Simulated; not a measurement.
# Single-point calculation of TiSi

- system: TiSi (Pmm2, 8 atoms in the cell)
- method: DFT LDA, scalar-relativistic, plane waves, PAW, no spin polarisation

The structure derives from an entry of the Crystallography Open Database. Figures and captions count atoms from 1; the log counts them from 0 in places.

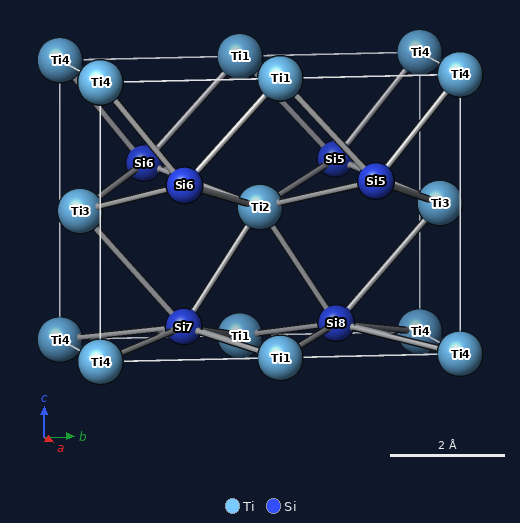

The structure as given in the input (ball-and-stick view of the cell of the calculation, seen slightly off an axis; atoms are numbered from 1 in the order of the input). An atom can appear more than once, as a periodic image.

**Input**
```yaml
crystal:
  lattice:
    - [3.618, 0.0, 0.0]
    - [0.0, 6.492, 0.0]
    - [0.0, 0.0, 4.973]
  atoms:
    - { symbol: Ti, position: [0.0, 0.5, 0.0] }
    - { symbol: Ti, position: [0.5, 0.5, 0.5] }
    - { symbol: Ti, position: [0.5, 0.0, 0.5] }
    - { symbol: Ti, position: [0.0, 0.0, 0.0] }
    - { symbol: Si, position: [0.0, 0.766, 0.625] }
    - { symbol: Si, position: [0.0, 0.234, 0.625] }
    - { symbol: Si, position: [0.5, 0.288, 0.078] }
    - { symbol: Si, position: [0.5, 0.712, 0.078] }
basis:
  ecutwfc: 420
kpoints:
  mp_grid: { grid: [6, 4, 4] }
hamiltonian:
  xc: lda
scf:
  occupations: { method: gaussian, width: 0.1 }
output:
  forces: true
  stress: true
  eigenvalues: true
```

Hardware: 4 threads of Intel Xeon @ 2.50GHz (Skylake/Cascade Lake), 189 GiB of memory available, shared host.

Command:
```bash
dft run input.yaml --threads 4 --pin off --max-ram 12288MiB --backend cpu --events-out ev --progress --plain --runs-dir out
```

**What the program printed**
```
Engine: dft, x86_64-unknown-linux-gnu
Pseudopotentials: kind: paw
Pseudopotential: Ti, paw, valence charge 12, recommended cutoff 420 eV (normal), Ti.paw
Pseudopotential: Si, paw, valence charge 4, recommended cutoff 420 eV (normal), Si.paw
Functional definition: SPW92
  exchange = slater_x
  correlation = pw_c
Crystal: 8 atoms, lattice volume = 116.806 Å³
Basis set: ecut = 420 eV, 2281 PW (Γ)
Bands: 40, of which v1, the nominal top of the filled ones, is band 32 counted from 1 (31 counted from 0)
Symmetry: 4 space group operations
Space group: Pmm2 (ITA 25), of the structure as read, at distance tolerance 4.9e-5 Å
k-points: 36 of 96 (time reversal used)
Non-local potential: Ti, projectors of the file, l = 0: 3, l = 1: 2, l = 2: 3, l = 3: 1
Non-local potential: Si, projectors of the file, l = 0: 2, l = 1: 2, l = 2: 2
PAW form: soft (Blöchl's): semilocal exchange-correlation on the pseudo side does not see the compensation charge
PAW frozen core: Ti, regenerated for the run's functional, and the local potential with it (the file was generated under x = pbe(κ = 0.804, μ = 0.2195149727645171), c = pbe(β = 0.06672455060314922))
PAW frozen core: Si, regenerated for the run's functional, and the local potential with it (the file was generated under x = pbe(κ = 0.804, μ = 0.2195149727645171), c = pbe(β = 0.06672455060314922))
PAW one-centre angular grid: Ti, 590 points (default); XC on 64 Gauss nodes
PAW one-centre angular grid: Si, 110 points (default); XC on 64 Gauss nodes
Initial density: superposition of atomic densities (neutral atoms: chi_scale 0, normalization atom), corrected by the library's trained network
Initial wavefunctions: pseudopotential atomic-orbital guess
Functional: x = slater, c = lda
SCF iter   1: F=—  HF=-12237.637613 eV  |F-HF|=—  |Δ(HF+E_count)|=         —  Δρ=7.46e-3  dr2=5.86e-2  ethr=1.77e-3  ⟨swp⟩=5.5  Hψ=5953  notcnv=0
preconditioner: auto → Kerker (q_TF=auto, 2.468 Å⁻¹)  [metal: Δε(μ)=0.029 eV  Ē_g=4.768 eV  σ=0.100 eV  W_gap=0.16  n_scr=32 (ndim 8)  ℏωp=19.4 eV  f_vac=0.000  D(μ)=5.63/eV (n_scr^D=52)]
SCF iter   2: F=—  HF=-12237.630055 eV  |F-HF|=—  |Δ(HF+E_count)|=   7.56e-3  Δρ=4.16e-3  dr2=1.86e-2  ethr=9.16e-5  ⟨swp⟩=1.0  Hψ=1729  notcnv=0
SCF iter   3: F=—  HF=-12237.626429 eV  |F-HF|=—  |Δ(HF+E_count)|=   3.63e-3  Δρ=6.33e-4  dr2=5.01e-4  ethr=2.91e-5  ⟨swp⟩=2.1  Hψ=1738  notcnv=0
SCF iter   4: F=—  HF=-12237.626296 eV  |F-HF|=—  |Δ(HF+E_count)|=   1.34e-4  Δρ=1.54e-4  dr2=3.00e-5  ethr=7.83e-7  ⟨swp⟩=2.0  Hψ=1908  notcnv=0
SCF iter   5: F=—  HF=-12237.626277 eV  |F-HF|=—  |Δ(HF+E_count)|=   1.90e-5  Δρ=5.20e-5  dr2=3.11e-6  ethr=4.69e-8  ⟨swp⟩=2.0  Hψ=1961  notcnv=0
SCF iter   6: F=—  HF=-12237.626276 eV  |F-HF|=—  |Δ(HF+E_count)|=   4.95e-7  Δρ=1.82e-5  dr2=4.03e-7  ethr=4.86e-9  ⟨swp⟩=2.0  Hψ=2350  notcnv=0
SCF iter   7: F=-12237.626276 eV  HF=-12237.626276 eV  |F-HF|=5.42e-9  |Δ(HF+E_count)|=   8.96e-8  Δρ=3.25e-6  dr2=1.37e-8  ethr=1.56e-10  ⟨swp⟩=9.1  Hψ=5707  notcnv=0
SCF 1 converged in 7 iterations: F = -12237.626276 eV  dr2 = 1.37e-8
  greatest PAW one-centre occupation: 0.999 electrons in one spin orbital (limit 2), on the Ti atom at site 1 (counted from 0), in its partial waves of l = 0
SCF converged after 7 iterations
Free energy (F): -12237.626276 eV
Harris-Foulkes:  -12237.626276 eV  (|F-HF|=5.42e-9)
Internal energy: -12237.597651 eV  (E = F + TS)
E sigma→0 (E₀):  -12237.611963 eV
Entropy (-TS):   -0.028625 eV (-3.578 meV/atom)
Fermi energy:    12.565410 eV
--- Per-component energies (eV) ---
  E_band       = -530.668783
  E_kinetic    = 1278.260826
  E_local      = -3826.655521  (includes V_loc(G=0)·N_el)
  E_nonlocal   = 161.197269
  E_hartree    = 1624.910170
  E_xc         = -617.950156
  E_vxc        = -690.534211  (∫ρ·V_xc dr)
  E_paw        = -5943.649264  (= ΣΔE_a)
  E_vpaw       = -702.759127  (= ΣTr[D̂ρ^β])
  E_aug_tail   = 0.000450  (compensation charges beyond the density's cutoff)
  E_ewald      = -4915.352550
  E_core_change = 1.641124  (= ΣΔE_core)
  E_smearing   = -0.028625  (= −TS)
  E_closure    = -0.000000  (closes the sum)
  Σ components = -12237.626276   (vs F -12237.626276, Δ=0.00e0)
--- Forces (eV/Å), atoms counted from 1 ---
  atom   1  Ti     0.00000000     0.00000000    -0.50706508
  atom   2  Ti    -0.00000000    -0.00000000     1.77197069
  atom   3  Ti     0.00000000    -0.00000000    -0.63618682
  atom   4  Ti    -0.00000000     0.00000000     2.39785148
  atom   5  Si     0.00000000    -1.29458969    -1.17100431
  atom   6  Si    -0.00000000     1.29458969    -1.17100431
  atom   7  Si     0.00000000    -3.19744727    -0.34232259
  atom   8  Si    -0.00000000     3.19744727    -0.34232259
  max |Σ_I F_I| component: 8.35e-5 eV/Å
--- Stress (GPa, compression-positive) ---
        9.947445      -0.000000      -0.000000
       -0.000000      19.823760      -0.000000
       -0.000000      -0.000000      -2.246487
  P = ⅓ Tr σ = 9.1749 GPa (91.749 kbar)
--- Band table (eV; the first three rows and the last of 36) ---
  k-point 0: bands = ["-43.2993", "-43.2416", "-43.1644", "-42.8181", "-20.0255", "-20.0036", "-19.9270", "-19.9139", "-19.8770", "-19.8670", "-19.7470", "-19.7260", "-19.7098", "-19.5873", "-19.4759", "-19.4609", "1.6252", "4.2502", "5.0759", "7.2182", "7.3141", "8.2749", "8.6397", "9.7228", "9.7791", "11.1033", "11.3924", "11.4027", "12.0083", "12.0478", "12.3802", "12.6858", "13.1979", "13.5302", "13.6847", "14.0367", "14.2395", "14.3525", "14.5639", "15.2124"]
  k-point 1: bands = ["-43.2987", "-43.2380", "-43.1681", "-42.8188", "-19.9948", "-19.9734", "-19.9205", "-19.9063", "-19.8709", "-19.8594", "-19.7690", "-19.7655", "-19.7110", "-19.5947", "-19.4840", "-19.4771", "1.9723", "4.4365", "4.4613", "6.4678", "7.0892", "8.4729", "9.2930", "9.9967", "11.0067", "11.2085", "11.5193", "11.6518", "11.7288", "12.1146", "12.4127", "12.4567", "12.8954", "13.3919", "13.6093", "13.6244", "13.6328", "13.7525", "14.2180", "14.9243"]
  k-point 2: bands = ["-43.2980", "-43.2339", "-43.1723", "-42.8194", "-19.9681", "-19.9124", "-19.8985", "-19.8963", "-19.8765", "-19.8526", "-19.8260", "-19.7997", "-19.7122", "-19.6024", "-19.5092", "-19.4784", "2.6420", "3.4955", "4.7570", "5.7372", "7.5749", "8.0761", "10.3824", "10.5176", "10.6665", "11.0971", "11.6581", "11.8550", "12.0608", "12.1818", "12.5573", "12.6431", "12.9019", "13.0178", "13.1087", "13.3646", "13.5555", "13.7993", "13.8181", "13.9857"]
  k-point 35: bands = ["-43.2948", "-43.2309", "-43.1693", "-42.8155", "-20.0196", "-20.0064", "-19.9832", "-19.9816", "-19.8704", "-19.8516", "-19.7421", "-19.7411", "-19.7387", "-19.6209", "-19.4881", "-19.4680", "4.7393", "5.0562", "5.3312", "5.3811", "7.6078", "7.9176", "8.0365", "8.1709", "10.1209", "10.1788", "10.7618", "11.2483", "11.6103", "12.1221", "12.1325", "12.2315", "13.0314", "13.2137", "13.4965", "13.7707", "13.9349", "14.3546", "14.5500", "14.6508"]
```

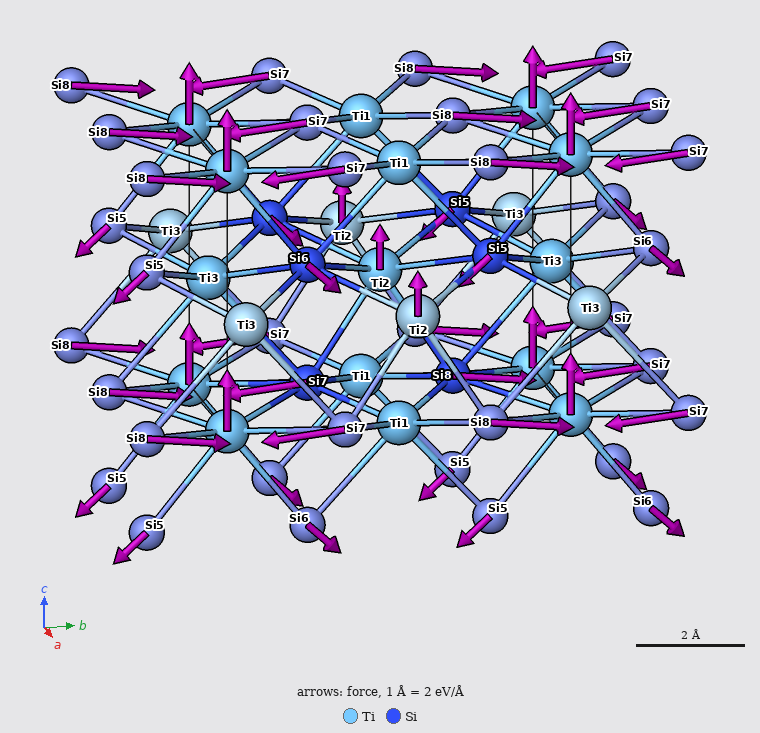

Forces on the atoms as pink arrows (ball-and-stick view of the cell of the calculation, seen slightly off an axis; neighbours outside the cell are drawn fainter; atoms are numbered from 1 in the order of the input). The largest act on Si7, Si8 (3.22 eV/Å); Ti4 (2.40 eV/Å); Ti2 (1.77 eV/Å); Si5, Si6 (1.75 eV/Å). The geometry is not a stationary point of this energy.

**Summary**

| quantity | value |
| --- | --- |
| outcome | converged |
| space group (tolerance 0.01 Å) | Pmm2 (25) |
| electrons treated | 64 |
| free energy | −12237.6263 eV |
| Fermi energy | 12.565 eV |
| gap on the k-point mesh | none (metallic) |
| pressure | 9.17 GPa |
| largest force (length of the vector) | 3.216 eV/Å |
| wall time | 7.2 s (CPU time 25 s) |
| peak memory | 0.46 GiB |
